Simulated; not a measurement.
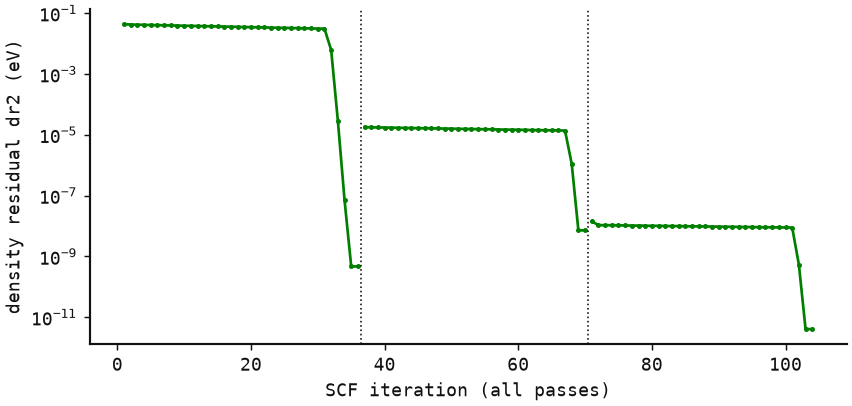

The plot shows the SCF iterations of a calculation: density residual dr2. Each stretch between dotted lines is the SCF of one geometry step of a relaxation. The starting density is a sum of atomic densities corrected by a trained network. Pass 3 re-solves the same geometry on a plane-wave basis chosen afresh for the new cell.

Sn₄S (5 atoms in the cell), run with an electronic-structure code.

```
crystal:
  lattice:
    - [-3.3297276069, 3.3297276069, 3.3297276069]
    - [3.3297276069, -3.3297276069, 3.3297276069]
    - [3.3297276069, 3.3297276069, -3.3297276069]
  atoms:
    - { symbol: Sn, position: [0.0, 0.0, 0.5] }
    - { symbol: Sn, position: [0.5, 0.0, 0.0] }
    - { symbol: Sn, position: [0.5, 0.5, 0.5] }
    - { symbol: Sn, position: [0.0, 0.5, 0.0] }
    - { symbol: S, position: [0.0, 0.0, 0.0] }
basis:
  ecutwfc: 420
kpoints:
  mp_grid: { grid: [8, 8, 8] }
hamiltonian:
  xc: pbe
scf:
  occupations: { method: gaussian, width: 0.1 }
  mixing: { algorithm: anderson, beta: 0.005, ndim: 1 }
  max_iter: 75
output:
  forces: true
  eigenvalues: true
  stress: true
relax:
  adjacent_minimum: "off"
  f_tol: 0.01
  max_steps: 80
  cell: { stress_tol: 0.05 }
```

Launched with:
```bash
dft run input.yaml --threads 1 --pin off --max-ram 2560MiB --backend cpu --events-out ev --progress --plain --runs-dir out
```

Q: Did the calculation converge?

A: Converged, in 104 iterations in all. There are 3 passes, of 36, 34 and 34 iterations. In pass 1 (steps counted along the axis), the residual lingers near 0.04 from about step 1 to 31 before it falls again. After iteration 31 the program gave up density mixing and went on by direct minimisation of the free energy. The state reached needn't be the lowest one. The relaxation met its thresholds.

Q: Is anything amiss with this input?

A: The input holds an odd setting (mixing far too weak). The SCF closed; whether the result suffers can't be told from this run alone.

Cost: the run behind this (5 atoms in its input) needed 2.3 min (wall time) on one thread of Arm Neoverse V1, with a peak memory of 0.62 GiB. The host was shared, and the program was a development build.
